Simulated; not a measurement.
# MgO (Fm-3m):V_O, thermodynamic levels from a 54-atom cell

Charge states of V_O in MgO (Fm-3m), set against the band edges. Model: a cell of 54 host atoms with 1 O taken out.

Program: an electronic-structure code. Level of theory: place-levels on r2SCAN runs: charge-transition levels and formation energies with image-charge correction and potential alignment at the atomic sites; PAW set soft_1. Results are calculated unless marked as measured.

### 1. The starting structure

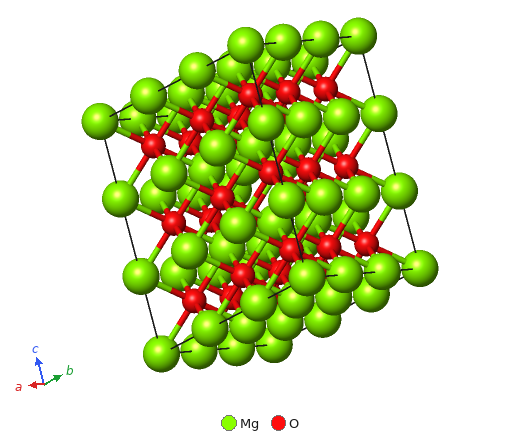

Start, viewed slightly off an axis; magnesium green, oxygen red. Bonds to atoms that aren't drawn are left out. Some periodic images of atoms are drawn too.

The cell holds 53 atoms: 27 Mg and 26 O. Its edges and angles: a = 8.658 Å, b = 8.658 Å, c = 8.658 Å, α = 60.0°, β = 60.0°, γ = 60.0°. It derives from MgO (space group Fm-3m). Nearest the centre at fractional (0.500, 0.500, 0.500): Mg46 at 2.04 Å, Mg50 at 2.04 Å, Mg34 at 2.04 Å, Mg28 at 2.04 Å, Mg44 at 2.04 Å, Mg32 at 2.04 Å, O29 at 2.89 Å, O12 at 2.89 Å.

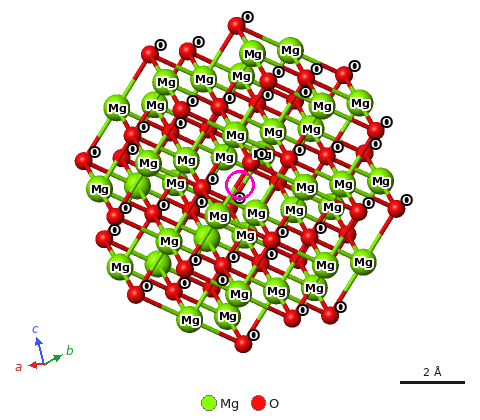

The atoms within 5 Å of the centre. A ring marks the centre wherever it is empty.

The host's dielectric constants go in as inputs: 3.24 for the electrons alone, 10.37 with the ions, from a response run on this crystal (DFPT, PBEsol) at that run's own cell.

The relaxed host is scaled by −3.0 % along all axes; the dielectric constants are those of the unstrained host.

The cell's shortest repeat is 8.7 Å.

### 2. What was run first

Levels follow from differences of total energies between charge states, each relaxed by itself.

Each atom starts 0.05 Å or so off its site in a random direction: a symmetric start keeps its symmetry, and would miss off-centre moves and Jahn–Teller distortions. Forces are taken at one point at (¼, ¼, ¼). The cell holds 1 electron more than the neutral one, with a uniform background that keeps it neutral on the whole. The electron count is odd, so at least one spin is unpaired; this run locks the moment at 1 μB.

The sampling was tested on the host first: at the k-points planned (1x1x1 shifted 0.25 0.25 0.25) its energy lies 0.021 eV an atom from the dense-mesh value, so the final energies take a denser sampling.

One state's input; the others differ in charge, spin, start and seed, and in occupations where the table says so.

The input, qm1_M1.relax/input.yaml:

```yaml
crystal:
  lattice:
    - [0.0, 6.12190562, 6.12190562]
    - [6.12190562, 0.0, 6.12190562]
    - [6.12190562, 6.12190562, 0.0]
  atoms:
    - { symbol: Mg, position: [0.0, 0.0, 0.0] }
    - { symbol: O, position: [0.16666667, 0.16666667, 0.16666667] }
[... 6 atom lines left out ...]
    - { symbol: Mg, position: [0.0, 0.33333333, 0.33333333] }
    - { symbol: O, position: [0.16666667, 0.5, 0.5] }
[... 1 atom line left out ...]
    - { symbol: O, position: [0.16666667, 0.5, 0.83333333] }
[... 3 atom lines left out ...]
    - { symbol: O, position: [0.16666667, 0.83333333, 0.5] }
[... 5 atom lines left out ...]
    - { symbol: O, position: [0.5, 0.16666667, 0.5] }
[... 1 atom line left out ...]
    - { symbol: O, position: [0.5, 0.16666667, 0.83333333] }
[... 1 atom line left out ...]
    - { symbol: O, position: [0.5, 0.5, 0.16666667] }
[... 1 atom line left out ...]
    - { symbol: Mg, position: [0.33333333, 0.33333333, 0.66666667] }
    - { symbol: O, position: [0.5, 0.5, 0.83333333] }
[... 1 atom line left out ...]
    - { symbol: O, position: [0.5, 0.83333333, 0.16666667] }
    - { symbol: Mg, position: [0.33333333, 0.66666667, 0.33333333] }
    - { symbol: O, position: [0.5, 0.83333333, 0.5] }
    - { symbol: Mg, position: [0.33333333, 0.66666667, 0.66666667] }
[... 4 atom lines left out ...]
    - { symbol: O, position: [0.83333333, 0.16666667, 0.5] }
[... 3 atom lines left out ...]
    - { symbol: O, position: [0.83333333, 0.5, 0.16666667] }
    - { symbol: Mg, position: [0.66666667, 0.33333333, 0.33333333] }
    - { symbol: O, position: [0.83333333, 0.5, 0.5] }
    - { symbol: Mg, position: [0.66666667, 0.33333333, 0.66666667] }
[... 3 atom lines left out ...]
    - { symbol: Mg, position: [0.66666667, 0.66666667, 0.33333333] }
[... 1 atom line left out ...]
    - { symbol: Mg, position: [0.66666667, 0.66666667, 0.66666667] }
    - { symbol: O, position: [0.83333333, 0.83333333, 0.83333333] }
  host:
    repeats: [3, 3, 3]
    atoms:
      - { symbol: Mg, position: [0.0, 0.0, 0.0] }
      - { symbol: O, position: [0.5, 0.5, 0.5] }
total_charge: -1
basis:
  ecutwfc: 500
  xc_grid: 2
hamiltonian:
  xc: r2scan
  pseudopotentials: { kind: paw, paw: { folder: soft_1 } }
kpoints:
  mp_grid: { grid: [1, 1, 1], shift: [0.25, 0.25, 0.25] }
magnetization:
  spin_polarized: true
  initial_magnetization: 1
  spin_locking: { lock_magnetization: hard }
scf:
  occupations: { method: fixed }
  max_iter: 100
output:
  forces: true
  charged_corrections:
    epsilon: 3.24
    static_epsilon: 10.37
    defect_position: [0.5, 0.5, 0.5]
relax:
  f_tol: 0.02
  max_steps: 80
  random_displacement: { amplitude: 0.05, seed: 1521 }
checkpoint:
  write: "../qm1_M1.relax.run"
  compress: false
  write_wavefunctions: true
  write_every: 100000
```

Launch:

```bash
> dft run input.yaml --threads 4 --pin off --max-ram 7536MiB --backend cpu --events-out ev --progress --plain --runs-dir out
```

The relaxed structure is kept and the sampling changed to a 2×2×2 shifted mesh.

The run of this state that the levels use, under r2SCAN:

The input, qm1_M1.point/input.yaml:

```yaml
crystal:
  checkpoint: "../qm1_M1.relax.run"
  host: checkpoint
total_charge: -1
basis:
  ecutwfc: 500
  xc_grid: 2
hamiltonian:
  xc: r2scan
  pseudopotentials: { kind: paw, paw: { folder: soft_1 } }
kpoints:
  mp_grid: { grid: [2, 2, 2], shift: [0.5, 0.5, 0.5] }
magnetization:
  spin_polarized: true
  initial_magnetization: 1
  spin_locking: { lock_magnetization: hard }
scf:
  occupations: { method: fermi_dirac, width: 0.01 }
  max_iter: 100
output:
  forces: true
  eigenvalues: true
  charged_corrections:
    epsilon: 3.24
    static_epsilon: 10.37
    defect_position: [0.5, 0.5, 0.5]
  eigenstates: { localisation: true }
  populations: true
  efg: {}
  band_densities: [{ bands: [v1, v1] }, { bands: [c1, c1] }]
  write_density: true
  write_potential: true
  volumetric_format: npy
checkpoint:
  read: "../qm1_M1.relax.run"
  write: "../qm1_M1.point.run"
  compress: false
  write_wavefunctions: false
  write_every: 100000
```

Relaxations under r2SCAN at one point at (¼, ¼, ¼); times on 4 threads of Intel Xeon Platinum 8259CL at 2.50GHz (Skylake/Cascade Lake), shared host:

```csv
charge,moment (μB),occupations,outcome,steps,largest displacement against the far atoms (Å),time
−1,1,fixed,converged,8,0.04,4.2 min
0,0,fixed,converged,5,0.00,63 s
+1,1,fixed,converged,4,0.08,1.9 min
+2,0,fixed,converged,6,0.16,69 s
```

Single points under r2SCAN at a 2×2×2 shifted mesh; times on 4 threads of Intel Xeon Platinum 8259CL at 2.50GHz (Skylake/Cascade Lake), shared host:

```csv
charge,moment (μB),occupations,outcome,time
−1,1,fermi-dirac,converged,4.9 min
0,0,fermi-dirac,converged,59 s
+1,1,fermi-dirac,converged,2.5 min
+2,0,fermi-dirac,converged,66 s
```

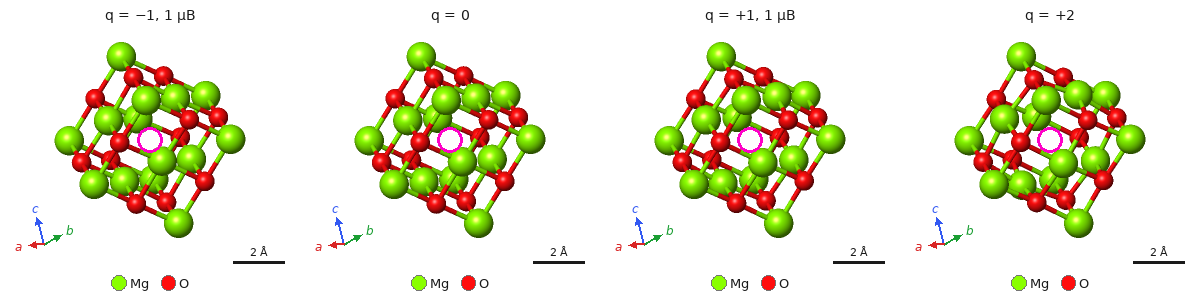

The structures near the centre after relaxation with r2SCAN, by charge. A ring marks the centre wherever it is empty.

Distances (Å) from the ideal centre to the nearest atoms after relaxation with r2SCAN:

```csv
charge,moment (μB),1.,2.,3.,4.,5.,6.
−1,1,Mg 2.01,Mg 2.01,Mg 2.01,Mg 2.02,Mg 2.02,Mg 2.02
0,0,Mg 2.03,Mg 2.03,Mg 2.03,Mg 2.04,Mg 2.04,Mg 2.04
+1,1,Mg 2.11,Mg 2.11,Mg 2.12,Mg 2.12,Mg 2.12,Mg 2.12
+2,0,Mg 2.19,Mg 2.20,Mg 2.20,Mg 2.20,Mg 2.20,Mg 2.21
```

### 3. Placing the levels, r2SCAN

A charged cell interacts with its images and the background, and its potential has another zero than the host's. place-levels removes the first by a point-charge model, screened by the static dielectric constant since the ions have relaxed around the charge, and the second by comparing potentials at atoms far from the defect.

The host is a run of the defect-free crystal in the same cutoffs, grids and k-points, so that basis and sampling errors cancel in part in the differences. Its band edges come from a run of the primitive cell that searches the zone for them. Chemical potentials are energies per atom of O (O2 molecule), run with the same functional and cutoff.

The input, levels.point.yaml:

```yaml
host:
  run: host.point.run
  levels_from: { run: edges.point.run }
states: [qm1_M1.point.run, q0.point.run, qp1_M1.point.run, qp2.point.run]
geometry_from:
  qm1_M1.point.run: qm1_M1.relax.run
  q0.point.run: q0.relax.run
  qp1_M1.point.run: qp1_M1.relax.run
  qp2.point.run: qp2.relax.run
chemical_potentials:
  O:
    energy: -565.989614
    dataset: <sha256 of the dataset>
epsilon: 3.24
static_epsilon: 10.37
vertical:
  - { from: qm1_M1.point.run, to: qm1_M1.point_neutral.run }
  - { from: qp1_M1.point.run, to: qp1_M1.point_neutral.run }
  - { from: qp2.point.run, to: qp2.point_neutral.run }
```

Launch:

```bash
> dft place-levels levels.point.yaml -- --threads 4 --pin off --max-ram 7536MiB
```

Numbers of over 12 decimals in the logs are rounded to 6 here.

Output:

```text
[... repeated set-up lines and file paths are left out, and long positions are rounded to six places ...]
(+2/+1) 1.414 eV above the valence edge, 5.248 eV under the conduction edge
(+1/0) 3.041 eV above the valence edge, 3.621 eV under the conduction edge
(0/-1) 6.757 eV above the valence edge (+7.739 eV without the band-filling correction), in the conduction band
formation energy of charge +2: +3.053 eV with the Fermi level at the valence edge
formation energy of charge +1: +4.466 eV with the Fermi level at the valence edge
formation energy of charge 0: +7.508 eV with the Fermi level at the valence edge
formation energy of charge -1: +14.265 eV with the Fermi level at the valence edge
vertical -1 to 0: no energy, since no alignment is typed
  the change from vertical[0].from (qm1_M1.point.run) to vertical[0].to (qm1_M1.point_neutral.run): by its potential at epsilon 3.24 it stands at 0.500 0.500 0.500, with an rms radius of about 1.5 Å (0.9 0.9 0.9 Å across the planes of the cell's vectors); [...]
vertical +1 to 0: no energy, since no alignment is typed
  the change from vertical[1].from (qp1_M1.point.run) to vertical[1].to (qp1_M1.point_neutral.run): by its potential at epsilon 3.24 it stands at 0.501 0.499 0.501, with an rms radius of about 0.9 Å (0.5 0.5 0.5 Å across the planes of the cell's vectors); [...]
vertical +2 to 0: no energy, since no alignment is typed
  the change from vertical[2].from (qp2.point.run) to vertical[2].to (qp2.point_neutral.run): by its potential at epsilon 3.24 it stands at 0.500 0.501 0.499, with an rms radius of about 1.0 Å (0.6 0.6 0.6 Å across the planes of the cell's vectors); [...]
  edges by r2scan of host.levels_from (edges.point.run), its mesh sampled to repeats of 34.63 Å (the valence edge +0.057 eV and the conduction edge -0.437 eV from those of the host's own run), gap 6.662 eV; the host is sampled to repeats of 17.32 Å
  the defect's cells are sampled to repeats of 17.32 Å, like sampling
  charge +2: -66901.0573 eV with its correction of +0.732 eV, at epsilon 10.37, aligned at sites: -0.1538 eV, mean over 21 atomic sites at or beyond 4.33 Å from the defect at [0.5000, 0.5000, 0.5000], with +0.000000 for the charge's moments and without [...]
  charge +1: -66890.7857 eV with its correction of +0.101 eV, at epsilon 10.37, aligned at sites: -0.1587 eV, mean over 21 atomic sites at or beyond 4.33 Å from the defect at [0.5000, 0.5000, 0.5000], with +0.000000 for the charge's moments and without [...]
  charge 0: +0.000 eV for its dipole among its images, +0.000 omitted
  charge -1: -66862.2890 eV with its correction of +0.447 eV, at epsilon 10.37, aligned at sites: -0.1874 eV, mean over 21 atomic sites at or beyond 4.33 Å from the defect at [0.5000, 0.5000, 0.5000], with +0.000000 for the charge's moments and without [...]
  of states[3] (qp2.point.run): its alignment with the host at atomic sites is doubtful: the cell is too small to show whether the defect's potential has decayed: take a larger one
  of states[2] (qp1_M1.point.run): its alignment with the host at atomic sites is doubtful: the cell is too small to show whether the defect's potential has decayed: take a larger one; stability_check_not_made
  of states[1] (q0.point.run): its alignment with the host at atomic sites is doubtful: the cell is too small to show whether the defect's potential has decayed: take a larger one
  of states[0] (qm1_M1.point.run): a band-filling correction moves a carrier to the host's band edge, which changes its energy by -0.982 eV; [...]
  of vertical[0].from (qm1_M1.point.run): its moments are held at its close (magnetization.spin_locking), by a field of 0.052 eV a Bohr magneton, and its energy and levels are of the state that this holds: a run that lets them go can end lower; [...]
  of vertical[1].from (qp1_M1.point.run): stability_check_not_made
```

It took 1.1 s on 4 threads of Intel Xeon Platinum 8259CL at 2.50GHz (Skylake/Cascade Lake), shared host.

Levels between the charges placed, in eV above the valence top:

```csv
,gap (eV),(+2/+1),(+1/0),(0/−1)
r2SCAN,6.66,1.41,3.04,6.76
```

Corrections by state:

```csv
charge,moment (μB),image terms and alignment (eV),band filling (eV),ε used,"over the lowest of its charge, as the program ranks them, band filling apart (eV)"
+2,0.0,0.732,-,10.37,0.000
+1,1.0,0.101,-,10.37,0.000
0,0.0,0.000,-,-,0.000
−1,1.0,0.447,-0.982,10.37,0.000
```

The charged structures listed were also run neutral, and place-levels reads from each pair, by the potential or the spins, how wide the charge is by which they differ; that can be the carrier of either run.

```csv
charge,rms radius (Å),spread where it is widest against the cell (Å),wide from (Å),reading
+2,1.0,0.55,1.22,narrow
+1,0.9,0.50,1.22,narrow
−1,1.5,0.86,1.22,narrow
```

The neutral runs of these pairs need not share the spin of the lowest neutral state, and very wide values only mean spread over the cell.

From the program's caveats on the states, each cut to its opening words:

- charge +2, +1 (1 μB), 0, −1 (1 μB): its alignment with the host at atomic sites is doubtful: the cell is too small to show whether the defect's potential has decayed: take a larger one
- charge +1 (1 μB), −1 (1 μB): flagged: stability check not made
- charge −1 (1 μB): a band-filling correction moves a carrier to the host's band edge, which changes its energy by -0.982 eV
- charge −1 (1 μB): the host's ions (past the first shell or, of a walk that freed a part, those that it held) aren't shown at rest: they stand up to 0.041 Å off their sites, 0.51 [...]
- charge −1 (1 μB): its moments are held at its close (magnetization.spin_locking), by a field of 0.052 eV a Bohr magneton, and its energy and levels are of the state that this [...]

The host's formation energy from the elements is -2.919 eV per atom at this strain; it sets how far the chemical potentials can move.

Limit set by the element alone; other compounds of these elements are not counted. Chemical potentials from the elements' reference states: Mg 0.00 eV, O -5.84 eV. Formation energies (Mg-rich), with the Fermi level at the valence top and at the conduction bottom (gap 6.66 eV):

```csv
charge,at valence top (eV),at conduction bottom (eV),correction included (eV)
+2,-2.79,10.54,0.73
+1,-1.37,5.29,0.10
0,1.67,1.67,0.00
−1,8.43,1.76,-0.53
```

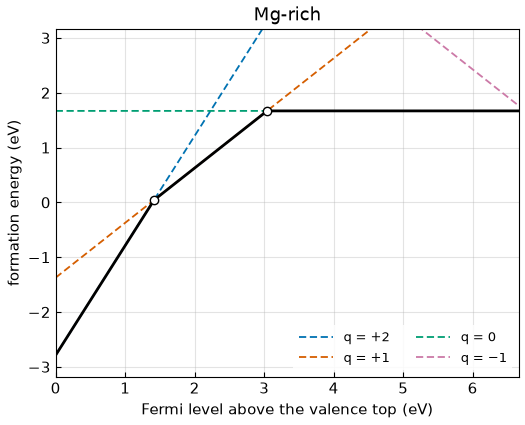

Formation energy against Fermi level; the thick line follows the lowest charge state and circles mark the transition levels.

Limit set by the element alone; other compounds of these elements are not counted. Chemical potentials from the elements' reference states: O 0.00 eV, Mg -5.84 eV. Formation energies (O-rich), with the Fermi level at the valence top and at the conduction bottom (gap 6.66 eV):

```csv
charge,at valence top (eV),at conduction bottom (eV),correction included (eV)
+2,3.05,16.38,0.73
+1,4.47,11.13,0.10
0,7.51,7.51,0.00
−1,14.26,7.60,-0.53
```

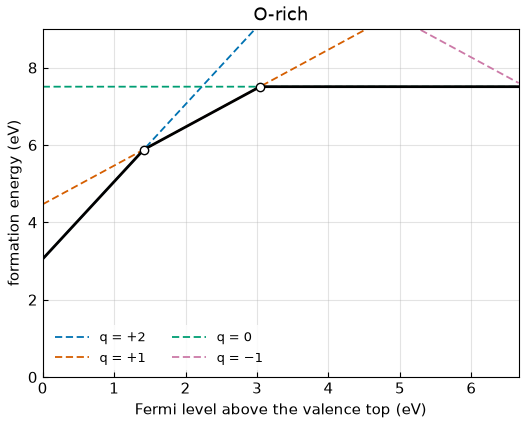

Formation energy against Fermi level; the thick line follows the lowest charge state and circles mark the transition levels.

### 4. The same at the relaxations' own k-points

The relaxations' own energies give the levels at their sampling, for comparison.

The input, levels.relax_mesh.yaml:

```yaml
host:
  run: host.relax.run
  levels_from: { run: edges.relax.run }
states: [qm1_M1.relax.run, q0.relax.run, qp1_M1.relax.run, qp2.relax.run]
chemical_potentials:
  O:
    energy: -565.989614
    dataset: <sha256 of the dataset>
```

Launch:

```bash
> dft place-levels levels.relax_mesh.yaml -- --threads 4 --pin off --max-ram 7536MiB
```

Output:

```text
(+2/+1) 1.249 eV above the valence edge, 5.413 eV under the conduction edge
(+1/0) 2.874 eV above the valence edge, 3.788 eV under the conduction edge
[...]
formation energy of charge +2: +2.993 eV with the Fermi level at the valence edge
formation energy of charge +1: +4.242 eV with the Fermi level at the valence edge
formation energy of charge 0: +7.116 eV with the Fermi level at the valence edge
formation energy of charge -1: +13.963 eV with the Fermi level at the valence edge
  edges by r2scan of host.levels_from (edges.relax.run), its mesh sampled to repeats of 34.63 Å (the valence edge +0.024 eV and the conduction edge -0.455 eV from those of the host's own run), gap 6.662 eV; the host is sampled to repeats of 8.66 Å
[... the lines on each state left out ...]
```

Elapsed: 0.37 s, on 4 threads.

Levels between neighbouring charges, in eV above the valence top:

```csv
,gap (eV),(+2/+1),(+1/0),(0/−1)
"one point at (¼, ¼, ¼)",6.66,1.25,2.87,6.85
a 2×2×2 shifted mesh,6.66,1.41,3.04,6.76
```

Going from one point at (¼, ¼, ¼) to a 2×2×2 shifted mesh moves the levels that carry no band-filling term by up to 0.17 eV and formation energies against the elements by up to 0.39 eV; band-filling terms, which differ between samplings, are in these energies.

### 5. Outcome

- gap of the host: 6.66 eV (r2SCAN)
- level (plus 2/plus 1): 1.41 eV above the valence top
- level (plus 1/0): 3.04 eV above the valence top
- level (0/minus 1): 6.76 eV above the valence top, past the conduction bottom (7.74 eV above the valence top without the band-filling term)
- lowest of the charges placed, just above the valence top (0.02 eV): +2
- lowest of the charges placed, just below the conduction bottom (0.02 eV): 0
- lowest formation energy at mid-gap of the charges run, Mg-rich: 1.67 eV
- lowest formation energy at mid-gap of the charges run, O-rich: 7.51 eV

**Reading.** Of the charges placed (−1, 0, +1 and +2), the lowest changes at 1.41 eV (+2/+1) and 3.04 eV (+1/0) above the valence top, in a gap of 6.66 eV. Charges above +2 were not placed, so these runs say nothing of levels that involve them. States placed: +2 at 0 μB; +1 at 1 μB; 0 at 0 μB; −1 at 1 μB. Other spin states or structures, where not listed, weren't placed. The program finds carriers beyond a band edge of the host and adds a band-filling term at charge −1 (-0.98 eV); steps to such a charge show no bound level, and a defect level inside a band would be read the same way. Going from one point at (¼, ¼, ¼) to a 2×2×2 shifted mesh moves the levels that carry no band-filling term by up to 0.17 eV and formation energies against the elements by up to 0.39 eV; band-filling terms, which differ between samplings, are in these energies. The program doubts the alignment of potentials for at least one state, a sign that the cell is small. Limits: the images are only 8.7 Å apart; r2SCAN makes the gap too small and tends to spread out bound carriers; where a gas molecule sets a chemical potential or the host's formation energy, its binding is uncorrected; force components of up to 0.39 eV/Å remain in a run at the final settings.

[Logs are printed without paths, hosts, clocks, repeated set-up lines and the standing remarks that a program may print on its own settings, such as how far it seeks lower states.]

[Hosts, paths, dates, database ids (printed as entryN), source tags and the programs' standing remarks are cut or masked in the printed files.]

[Where a table of states has a column of steps, it counts the stored structures, which are thinned; the runs took as many ionic steps or more.]

[A defect's name tells the site on which it was built; relaxed atoms can leave that site.]

[For some hosts the program warned that the k-mesh of the response run may be too coarse for force constants and the static dielectric constant; such warnings are not shown here.]
